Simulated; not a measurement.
**Li5SbO5 (C2/m): Sb_i (4-fold void), q = +3**

One charge state (+3) of a self-interstitial in Li5SbO5 (C2/m), run in a cell of 88 host atoms with 1 Sb put in.

Main program and level: unnamed code; plane-wave PAW DFT, PBEsol; relaxation and single points of a defect supercell at fixed charge in a uniform background.

## 1. The structure

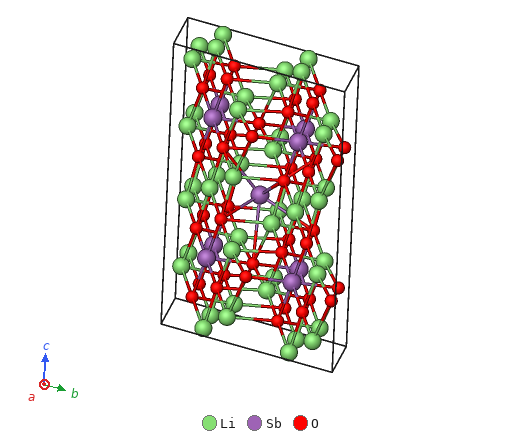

The cell as given, slightly off an axis (lithium green, antimony purple, oxygen red). Some periodic images of atoms are drawn too.

The cell holds 89 atoms: 40 Li, 9 Sb and 40 O. Cell: a = 10.478 Å, b = 10.478 Å, c = 11.601 Å, α = 107.4°, β = 107.4°, γ = 45.2°. It derives from Li5SbO5 (space group C2/m). Nearest the centre at fractional (0.275, 0.275, 0.252): Sb89 at 0.00 Å, Li5 at 2.06 Å, Li3 at 2.07 Å, Li46 at 2.07 Å, Li24 at 2.07 Å, Li4 at 2.57 Å, O54 at 2.65 Å, O32 at 2.65 Å. The cell carries charge +3.

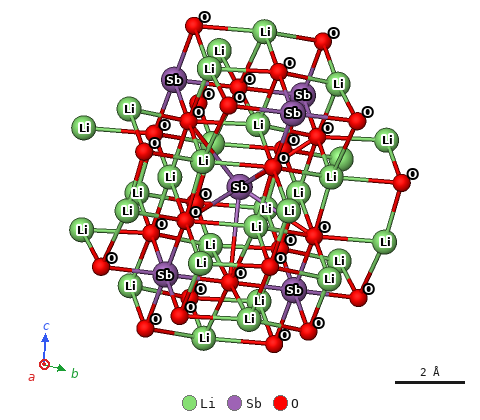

The atoms within 5 Å of the centre.

Screening for the image-charge correction: ε∞ = (3.28, 3.42, 3.24), ε0 = principal values (10.17, 11.71, 14.19), from a response run on this crystal (DFPT, PBEsol) at that run's own cell.

The cell's shortest repeat is 8.1 Å.

## 2. Geometry, PBEsol

Random displacements of about 0.05 Å break the site symmetry at the start, so that the relaxation can reach a distorted minimum if there is one. Forces are taken at one point at (¼, ¼, ¼). The cell holds 3 electrons fewer than the neutral one, with a uniform background that keeps it neutral on the whole.

qp3.relax/input.yaml

```yaml
crystal:
  lattice:
    - [9.67252098, -4.02857631, -0.00426999]
    - [9.67252098, 4.02857631, -0.00426999]
    - [-3.76185093, 0.0, 10.97365032]
  atoms:
    - { symbol: Li, position: [0.14416166, 0.14416166, 0.32854629] }
    - { symbol: Li, position: [0.0, 0.0, 0.25] }
    - { symbol: Li, position: [0.34427385, 0.34427385, 0.43001391] }
    - { symbol: Li, position: [0.15572615, 0.15572615, 0.06998609] }
    - { symbol: Li, position: [0.35583834, 0.35583834, 0.17145371] }
    - { symbol: Sb, position: [0.0, 0.0, 0.0] }
    - { symbol: O, position: [0.07251339, 0.07251339, 0.41288109] }
    - { symbol: O, position: [0.25, 0.25, 0.0] }
    - { symbol: O, position: [0.42104472, 0.42104472, 0.34073076] }
    - { symbol: O, position: [0.07895528, 0.07895528, 0.15926924] }
    - { symbol: O, position: [0.42748661, 0.42748661, 0.08711891] }
    - { symbol: Li, position: [0.14416166, 0.14416166, 0.82854629] }
    - { symbol: Li, position: [0.0, 0.0, 0.75] }
    - { symbol: Li, position: [0.34427385, 0.34427385, 0.93001391] }
    - { symbol: Li, position: [0.15572615, 0.15572615, 0.56998609] }
    - { symbol: Li, position: [0.35583834, 0.35583834, 0.67145371] }
    - { symbol: Sb, position: [0.0, 0.0, 0.5] }
    - { symbol: O, position: [0.07251339, 0.07251339, 0.91288109] }
    - { symbol: O, position: [0.25, 0.25, 0.5] }
    - { symbol: O, position: [0.42104472, 0.42104472, 0.84073076] }
    - { symbol: O, position: [0.07895528, 0.07895528, 0.65926924] }
    - { symbol: O, position: [0.42748661, 0.42748661, 0.58711891] }
    - { symbol: Li, position: [0.14416166, 0.64416166, 0.32854629] }
    - { symbol: Li, position: [0.0, 0.5, 0.25] }
    - { symbol: Li, position: [0.34427385, 0.84427385, 0.43001391] }
    - { symbol: Li, position: [0.15572615, 0.65572615, 0.06998609] }
    - { symbol: Li, position: [0.35583834, 0.85583834, 0.17145371] }
    - { symbol: Sb, position: [0.0, 0.5, 0.0] }
    - { symbol: O, position: [0.07251339, 0.57251339, 0.41288109] }
    - { symbol: O, position: [0.25, 0.75, 0.0] }
    - { symbol: O, position: [0.42104472, 0.92104472, 0.34073076] }
    - { symbol: O, position: [0.07895528, 0.57895528, 0.15926924] }
    - { symbol: O, position: [0.42748661, 0.92748661, 0.08711891] }
    - { symbol: Li, position: [0.14416166, 0.64416166, 0.82854629] }
    - { symbol: Li, position: [0.0, 0.5, 0.75] }
    - { symbol: Li, position: [0.34427385, 0.84427385, 0.93001391] }
    - { symbol: Li, position: [0.15572615, 0.65572615, 0.56998609] }
    - { symbol: Li, position: [0.35583834, 0.85583834, 0.67145371] }
    - { symbol: Sb, position: [0.0, 0.5, 0.5] }
    - { symbol: O, position: [0.07251339, 0.57251339, 0.91288109] }
    - { symbol: O, position: [0.25, 0.75, 0.5] }
    - { symbol: O, position: [0.42104472, 0.92104472, 0.84073076] }
    - { symbol: O, position: [0.07895528, 0.57895528, 0.65926924] }
    - { symbol: O, position: [0.42748661, 0.92748661, 0.58711891] }
    - { symbol: Li, position: [0.64416166, 0.14416166, 0.32854629] }
    - { symbol: Li, position: [0.5, 0.0, 0.25] }
    - { symbol: Li, position: [0.84427385, 0.34427385, 0.43001391] }
    - { symbol: Li, position: [0.65572615, 0.15572615, 0.06998609] }
    - { symbol: Li, position: [0.85583834, 0.35583834, 0.17145371] }
    - { symbol: Sb, position: [0.5, 0.0, 0.0] }
    - { symbol: O, position: [0.57251339, 0.07251339, 0.41288109] }
    - { symbol: O, position: [0.75, 0.25, 0.0] }
    - { symbol: O, position: [0.92104472, 0.42104472, 0.34073076] }
    - { symbol: O, position: [0.57895528, 0.07895528, 0.15926924] }
    - { symbol: O, position: [0.92748661, 0.42748661, 0.08711891] }
    - { symbol: Li, position: [0.64416166, 0.14416166, 0.82854629] }
    - { symbol: Li, position: [0.5, 0.0, 0.75] }
    - { symbol: Li, position: [0.84427385, 0.34427385, 0.93001391] }
    - { symbol: Li, position: [0.65572615, 0.15572615, 0.56998609] }
    - { symbol: Li, position: [0.85583834, 0.35583834, 0.67145371] }
    - { symbol: Sb, position: [0.5, 0.0, 0.5] }
    - { symbol: O, position: [0.57251339, 0.07251339, 0.91288109] }
    - { symbol: O, position: [0.75, 0.25, 0.5] }
    - { symbol: O, position: [0.92104472, 0.42104472, 0.84073076] }
    - { symbol: O, position: [0.57895528, 0.07895528, 0.65926924] }
    - { symbol: O, position: [0.92748661, 0.42748661, 0.58711891] }
    - { symbol: Li, position: [0.64416166, 0.64416166, 0.32854629] }
    - { symbol: Li, position: [0.5, 0.5, 0.25] }
    - { symbol: Li, position: [0.84427385, 0.84427385, 0.43001391] }
    - { symbol: Li, position: [0.65572615, 0.65572615, 0.06998609] }
    - { symbol: Li, position: [0.85583834, 0.85583834, 0.17145371] }
    - { symbol: Sb, position: [0.5, 0.5, 0.0] }
    - { symbol: O, position: [0.57251339, 0.57251339, 0.41288109] }
    - { symbol: O, position: [0.75, 0.75, 0.0] }
    - { symbol: O, position: [0.92104472, 0.92104472, 0.34073076] }
    - { symbol: O, position: [0.57895528, 0.57895528, 0.15926924] }
    - { symbol: O, position: [0.92748661, 0.92748661, 0.08711891] }
    - { symbol: Li, position: [0.64416166, 0.64416166, 0.82854629] }
    - { symbol: Li, position: [0.5, 0.5, 0.75] }
    - { symbol: Li, position: [0.84427385, 0.84427385, 0.93001391] }
    - { symbol: Li, position: [0.65572615, 0.65572615, 0.56998609] }
    - { symbol: Li, position: [0.85583834, 0.85583834, 0.67145371] }
    - { symbol: Sb, position: [0.5, 0.5, 0.5] }
    - { symbol: O, position: [0.57251339, 0.57251339, 0.91288109] }
    - { symbol: O, position: [0.75, 0.75, 0.5] }
    - { symbol: O, position: [0.92104472, 0.92104472, 0.84073076] }
    - { symbol: O, position: [0.57895528, 0.57895528, 0.65926924] }
    - { symbol: O, position: [0.92748661, 0.92748661, 0.58711891] }
    - { symbol: Sb, position: [0.275317, 0.275317, 0.25163] }
  host:
    repeats: [2, 2, 2]
    atoms:
      - { symbol: Li, position: [0.28832333, 0.28832333, 0.65709259] }
      - { symbol: Li, position: [0.0, 0.0, 0.5] }
      # ... 9 more atoms of the perfect host
total_charge: 3
basis:
  ecutwfc: 420
  xc_grid: 2
hamiltonian:
  xc: pbesol
kpoints:
  mp_grid: { grid: [1, 1, 1], shift: [0.25, 0.25, 0.25] }
scf:
  occupations: { method: fixed }
  max_iter: 80
output:
  forces: true
  charged_corrections:
    epsilon: [3.28, 3.42, 3.24]
    static_epsilon: [[14.06, 0.0, 0.71], [0.0, 11.71, 0.0], [0.71, 0.0, 10.3]]
    defect_position: [0.275317, 0.275317, 0.25163]
relax:
  f_tol: 0.02
  max_steps: 80
  random_displacement: { amplitude: 0.05, seed: 2344 }
checkpoint:
  write: "../qp3.relax.run"
  compress: false
  write_wavefunctions: true
  write_every: 100000
```

Started as:

```sh
$ dft run input.yaml --threads 4 --pin off --max-ram 7536MiB --backend cpu --events-out ev --progress --plain --runs-dir out
```

Numbers of over 12 decimals in the logs are rounded to 6 here.

Log:

```text
[... repeated set-up lines and file paths are left out, and long positions are rounded to six places ...]
Engine: dft, x86_64-unknown-linux-gnu
Pseudopotentials: kind: paw
Pseudopotential: Li, paw, valence charge 3, recommended cutoff 420 eV (normal), Li.paw
Pseudopotential: Sb, paw, valence charge 15, recommended cutoff 420 eV (normal), Sb.paw
Pseudopotential: O, paw, valence charge 6, recommended cutoff 420 eV (normal), O.paw
Functional definition: PBEsol
  exchange = pbesol_x
  correlation = pbesol_c
Crystal: 89 atoms, lattice volume = 855.080 Å³
Basis set: ecut = 420 eV, 16739 PW (Γ), exchange–correlation on 144×144×160 points (8 copies of the dense FFT grid, shifted against one another)
Bands: 335, of which v1, the nominal top of the filled ones, is band 246 counted from 1 (245 counted from 0)
Symmetry: 1 space group operations
k-points: 1
Non-local potential: Li, projectors of the file, l = 0: 3, l = 1: 2, l = 2: 1
Non-local potential: Sb, projectors of the file, l = 0: 2, l = 1: 2, l = 2: 2, l = 3: 2
Non-local potential: O, projectors of the file, l = 0: 2, l = 1: 2, l = 2: 1
PAW form: soft (Blöchl's): semilocal exchange-correlation on the pseudo side does not see the compensation charge
PAW frozen core: Sb, regenerated for the run's functional, and the local potential with it (the file was generated under x = pbe(κ = 0.804, μ = 0.219515), c = pbe(β = 0.066725))
PAW frozen core: O, regenerated for the run's functional, and the local potential with it (the file was generated under x = pbe(κ = 0.804, μ = 0.219515), c = pbe(β = 0.066725))
PAW one-centre angular grid: Li, 110 points (default); XC on 64 Gauss nodes
PAW one-centre angular grid: Sb, 590 points (default); XC on 64 Gauss nodes
PAW one-centre angular grid: O, 110 points (default); XC on 64 Gauss nodes
Initial density: superposition of atomic densities (neutral atoms scaled as one to the charged cell's electrons: chi_scale 0, normalization atom), corrected by the library's trained network
Initial wavefunctions: pseudopotential atomic-orbital guess
Functional: x = pbesol(κ = 0.804, μ = 0.123457), c = pbesol(β = 0.046)
SCF iter   1: F=—  HF=-88304.555260 eV  |F-HF|=—  |Δ(HF+E_count)|=         —  Δρ=1.42e-2  dr2=6.13e0  ethr=1.77e-3  ⟨swp⟩=4.0  Hψ=1057  notcnv=0  defer=86
preconditioner: auto → Resta (q_TF=auto, 2.488 Å⁻¹)  ε∞=3.3  [insulator: Δε(μ)=1.637 eV  Ē_g=15.188 eV  n_scr=214 (ndim 8)  ℏωp=22.8 eV  f_vac=0.079  ε∞_Penn≈3.3]
SCF iter   2: F=—  HF=-88303.037104 eV  |F-HF|=—  |Δ(HF+E_count)|=    1.52e0  Δρ=7.28e-3  dr2=5.61e-1  ethr=1.25e-3  ⟨swp⟩=3.0  Hψ=469  notcnv=0  defer=87
SCF iter   3: F=—  HF=-88302.884478 eV  |F-HF|=—  |Δ(HF+E_count)|=   1.53e-1  Δρ=3.52e-3  dr2=1.04e-1  ethr=1.14e-4  ⟨swp⟩=3.0  Hψ=461  notcnv=0  defer=87
SCF iter   4: F=—  HF=-88302.869606 eV  |F-HF|=—  |Δ(HF+E_count)|=   1.49e-2  Δρ=2.48e-3  dr2=5.23e-2  ethr=2.12e-5  ⟨swp⟩=3.0  Hψ=551  notcnv=0  defer=87
SCF iter   5: F=—  HF=-88302.862077 eV  |F-HF|=—  |Δ(HF+E_count)|=   7.53e-3  Δρ=1.01e-3  dr2=8.58e-3  ethr=1.06e-5  ⟨swp⟩=3.0  Hψ=412  notcnv=0  defer=87
SCF iter   6: F=—  HF=-88302.860388 eV  |F-HF|=—  |Δ(HF+E_count)|=   1.69e-3  Δρ=3.14e-4  dr2=1.38e-3  ethr=1.74e-6  ⟨swp⟩=2.0  Hψ=412  notcnv=0  defer=87
SCF iter   7: F=—  HF=-88302.860618 eV  |F-HF|=—  |Δ(HF+E_count)|=   2.30e-4  Δρ=1.59e-4  dr2=3.98e-4  ethr=2.81e-7  ⟨swp⟩=2.0  Hψ=390  notcnv=0  defer=87
SCF iter   8: F=—  HF=-88302.860697 eV  |F-HF|=—  |Δ(HF+E_count)|=   7.92e-5  Δρ=9.11e-5  dr2=9.23e-5  ethr=8.08e-8  ⟨swp⟩=2.0  Hψ=365  notcnv=0  defer=87
SCF iter   9: F=—  HF=-88302.860733 eV  |F-HF|=—  |Δ(HF+E_count)|=   3.56e-5  Δρ=3.10e-5  dr2=1.26e-5  ethr=1.88e-8  ⟨swp⟩=2.0  Hψ=390  notcnv=0  defer=87
SCF iter  10: F=-88302.860752 eV  HF=-88302.860751 eV  |F-HF|=1.55e-6  |Δ(HF+E_count)|=   1.83e-5  Δρ=2.01e-5  dr2=3.97e-6  ethr=2.03e-9  ⟨swp⟩=3.0  Hψ=746  notcnv=0
SCF 1 converged in 10 iterations: F = -88302.860752 eV  dr2 = 3.97e-6
  greatest PAW one-centre occupation: 1.000 electrons in one spin orbital (limit 2), on the Li atom at site 2 (counted from 0), in its partial waves of l = 0
relax step   1: F+E_penalty+E_count = -88302.86075245 eV  Δ(F+E_penalty+E_count) = +0.000e0 eV  max|allowed force component| = 5.862e0 eV/Å  Δτ_max = 0.0000 Å  (10 SCF iters, dr2 threshold 1.00e-5 eV, accepted)
[...]
relax step   2: F+E_penalty+E_count = -88307.88384934 eV  Δ(F+E_penalty+E_count) = -5.023e0 eV  max|allowed force component| = 3.091e0 eV/Å  Δτ_max = 0.1970 Å  (7 SCF iters, dr2 threshold 1.00e-4 eV, accepted)
relax step   3: F+E_penalty+E_count = -88310.17606612 eV  Δ(F+E_penalty+E_count) = -2.292e0 eV  max|allowed force component| = 1.079e0 eV/Å  Δτ_max = 0.1950 Å  (7 SCF iters, dr2 threshold 1.00e-4 eV, accepted)
relax step   4: F+E_penalty+E_count = -88311.00331199 eV  Δ(F+E_penalty+E_count) = -8.272e-1 eV  max|allowed force component| = 5.684e-1 eV/Å  Δτ_max = 0.1802 Å  (7 SCF iters, dr2 threshold 1.00e-4 eV, accepted)
relax step   5: F+E_penalty+E_count = -88311.51119592 eV  Δ(F+E_penalty+E_count) = -5.079e-1 eV  max|allowed force component| = 6.079e-1 eV/Å  Δτ_max = 0.2000 Å  (7 SCF iters, dr2 threshold 3.93e-5 eV, accepted)
[...]
relax step  21: F+E_penalty+E_count = -88312.50988305 eV  Δ(F+E_penalty+E_count) = -1.013e-1 eV  max|allowed force component| = 3.303e-1 eV/Å  Δτ_max = 0.1949 Å  (7 SCF iters, dr2 threshold 1.69e-5 eV, accepted)
relax step  22: F+E_penalty+E_count = -88312.55164266 eV  Δ(F+E_penalty+E_count) = -4.176e-2 eV  max|allowed force component| = 4.481e-1 eV/Å  Δτ_max = 0.1324 Å  (6 SCF iters, dr2 threshold 9.03e-5 eV, accepted)
relax step  23: F+E_penalty+E_count = -88312.61976632 eV  Δ(F+E_penalty+E_count) = -6.812e-2 eV  max|allowed force component| = 3.906e-1 eV/Å  Δτ_max = 0.2000 Å  (7 SCF iters, dr2 threshold 1.00e-4 eV, accepted)
relax step  24: F+E_penalty+E_count = -88312.67987701 eV  Δ(F+E_penalty+E_count) = -6.011e-2 eV  max|allowed force component| = 3.346e-1 eV/Å  Δτ_max = 0.0629 Å  (6 SCF iters, dr2 threshold 1.00e-4 eV, accepted)
relax step  25: F+E_penalty+E_count = -88312.70954671 eV  Δ(F+E_penalty+E_count) = -2.967e-2 eV  max|allowed force component| = 2.349e-1 eV/Å  Δτ_max = 0.0790 Å  (6 SCF iters, dr2 threshold 8.22e-5 eV, accepted)
relax step  26: F+E_penalty+E_count = -88312.69615716 eV  Δ(F+E_penalty+E_count) = +1.339e-2 eV  max|allowed force component| = 1.699e-1 eV/Å  Δτ_max = 0.1897 Å  (6 SCF iters, dr2 threshold 2.72e-5 eV, rejected (line search))
relax step  27: F+E_penalty+E_count = -88312.71821511 eV  Δ(F+E_penalty+E_count) = -8.668e-3 eV  max|allowed force component| = 5.310e-2 eV/Å  Δτ_max = 0.0666 Å  (9 SCF iters, accepted)
relax step  28: F+E_penalty+E_count = -88312.71860800 eV  Δ(F+E_penalty+E_count) = -3.929e-4 eV  max|allowed force component| = 5.782e-2 eV/Å  Δτ_max = 0.0146 Å  (7 SCF iters, accepted)
relax step  29: F+E_penalty+E_count = -88312.71836244 eV  Δ(F+E_penalty+E_count) = +2.456e-4 eV  max|allowed force component| = 7.249e-2 eV/Å  Δτ_max = 0.0244 Å  (7 SCF iters, rejected (line search))
[...]
relax step  30: F+E_penalty+E_count = -88312.71956867 eV  Δ(F+E_penalty+E_count) = -9.607e-4 eV  max|allowed force component| = 1.246e-2 eV/Å  Δτ_max = 0.0122 Å  (7 SCF iters, accepted)
NSCF: frozen V_eff on 1 k-points
the band table was solved once a step of the walk had ended and its energy, with any forces and stress, was formed, with the checks that follow a solve (1530 applications of the Hamiltonian). They found nothing against the state; [...]
SCF converged after 7 iterations
Free energy (F): -88312.719569 eV
Harris-Foulkes:  -88312.719569 eV  (|F-HF|=1.58e-8)
Internal energy: -88312.719569 eV  (E = F + TS)
E sigma→0 (E₀):  -88312.719569 eV
Fermi energy:    5.396999 eV
--- Per-component energies (eV) ---
  E_band       = -5113.524597
  E_kinetic    = 9811.708699
  E_local      = -37217.779743  (includes V_loc(G=0)·N_el)
  E_nonlocal   = 3962.462902
  E_hartree    = 14997.660436
  E_xc         = -4596.111208
  E_vxc        = -5190.568695  (∫ρ·V_xc dr)
  E_paw        = -47454.791905  (= ΣΔE_a)
  E_vpaw       = -6474.764067  (= ΣTr[D̂ρ^β])
  E_aug_tail   = 0.098141  (compensation charges beyond the density's cutoff)
  E_ewald      = -27820.365121
  E_core_change = 4.398229  (= ΣΔE_core)
  E_smearing   = -0.000000  (= −TS)
  E_closure    = -0.000000  (closes the sum)
  E_deformation_potential = 51.010108  (in the stress; not in F)
  Σ components = -88312.719569   (vs F -88312.719569, Δ=0.00e0)
--- Forces (eV/Å), atoms counted from 1 ---
  atom   1  Li    -0.00020583    -0.00110938     0.00177055
  atom   2  Li    -0.00106724    -0.00034729     0.00027997
  atom   3  Li    -0.00253049    -0.00157626     0.00185088
  atom   4  Li    -0.00096176     0.00137450    -0.00351471
  atom   5  Li     0.00215077     0.00155084    -0.00025615
  [... 3 atoms left out ...]
  atom   9  O      0.00110892     0.00020315     0.00220961
  [... 14 atoms left out ...]
  atom  24  Li    -0.00091825     0.00118851     0.00069759
  [... 7 atoms left out ...]
  atom  32  O      0.00249245     0.00057347     0.00238894
  [... 13 atoms left out ...]
  atom  46  Li     0.00005653    -0.00005417     0.00310256
  [... 4 atoms left out ...]
  atom  51  O      0.00105469     0.00217379    -0.00030915
  [... 2 atoms left out ...]
  atom  54  O      0.00014004    -0.00010822    -0.00159413
  [... 34 atoms left out ...]
  atom  89  Sb     0.00807460    -0.00411044     0.00119862
  max |Σ_I F_I| component: 9.95e-5 eV/Å
--- Charged-cell corrections in eV (Makov–Payne, q = +3.000 e, ε = [[14.060, 0.000, 0.710], [0.000, 11.710, 0.000], [0.710, 0.000, 10.300]]) ---
  F (periodic)     = -88312.719569  (uncorrected; the corrections below are reported, never added to it)
  E_corr1          = +1.567127  (monopole, q²α_M/2ε̄L, of the cell on which ε is isotropic)
  F Makov-Payne    = -88311.152441  (F + E_corr1; no measured alignment; for a localised charge, not one spread in a band: unchecked)
  no potential alignment in this run, which stands beside a crystal: run the host's input off dft write-host-input, and read the two finished runs by dft place-levels (neither reads a slab, a wire or a sheet, whose cell leaves a vacuum)
--- Band table (eV) ---
  k-point 0: bands = ["-38.3350", "-37.1240", "-36.9076", "-36.8399", [... 327 left out ...] "17.5296", "17.6313", "17.6682", "17.7471"]
--- Relaxed structure (30 steps of the walk, 28 accepted, 0 SCFs on fresh bases) ---
  F+E_penalty+E_count = -88312.71956867 eV   max|allowed force component| = 1.246e-2 eV/Å
  atoms:
    - { symbol: Li, position: [0.122762, 0.147747, 0.323067] }
    - { symbol: Li, position: [-0.006043, -0.001088, 0.252020] }
    - { symbol: Li, position: [0.327813, 0.371782, 0.446160] }
    - { symbol: Li, position: [0.124429, 0.178962, 0.057977] }
    - { symbol: Li, position: [0.347231, 0.384903, 0.174249] }
    [... 3 atoms left out ...]
    - { symbol: O, position: [0.410571, 0.428417, 0.344184] }
    [... 14 atoms left out ...]
    - { symbol: Li, position: [0.014800, 0.489536, 0.248544] }
    [... 7 atoms left out ...]
    - { symbol: O, position: [0.084419, 0.577980, 0.157808] }
    [... 13 atoms left out ...]
    - { symbol: Li, position: [0.608643, -0.228075, 0.252756] }
    [... 4 atoms left out ...]
    - { symbol: O, position: [0.561983, 0.079692, 0.402233] }
    [... 2 atoms left out ...]
    - { symbol: O, position: [0.554654, 0.102444, 0.164881] }
    [... 34 atoms left out ...]
    - { symbol: Sb, position: [0.377587, 0.135717, 0.248559] }
```

It took 5.5 min on 4 threads of AMD EPYC 7R32 (Zen 2), shared host; peak memory 2 GiB; 21 min of CPU time.

(Part 1 of 2 ends here.)

[Logs are printed without paths, hosts, clocks, repeated set-up lines and the standing remarks that a program may print on its own settings, such as how far it seeks lower states.]

[Hosts, paths, dates, database ids (printed as entryN), source tags and the programs' standing remarks are cut or masked in the printed files.]

[A defect's name tells the site on which it was built; relaxed atoms can leave that site.]

[For some hosts the program warned that the k-mesh of the response run may be too coarse for force constants and the static dielectric constant; such warnings are not shown here.]
